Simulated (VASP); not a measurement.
# The crystal structure of BeSe

BeSe in the cubic space group F4̄3m; a = 5.087 Å. This is the relaxed structure, by LDA in VASP.

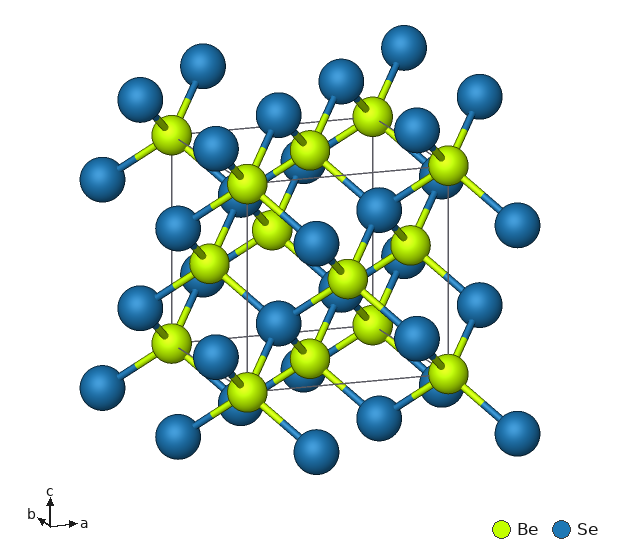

The frame is the conventional cell. Atoms beyond the cell are drawn where they complete the neighbours of those inside.

Each Be has four Se neighbours, 2.20 Å away, at the corners of a regular tetrahedron. The BeSe₄ tetrahedra share corners with one another. Each Se is bound to four Be. Taken together, the bonds run through the whole crystal in three dimensions.

With 4 formula units in a cell of 131.6 Å³ the density is 4.44 g/cm³.

The run (VASP, cell relaxation, LDA, BeSe, 2 atoms, k-mesh 8×8×8, cutoff 450 eV) took 6.2 s on 4 MPI ranks of AMD EPYC 7R43 (Zen 3), shared host.
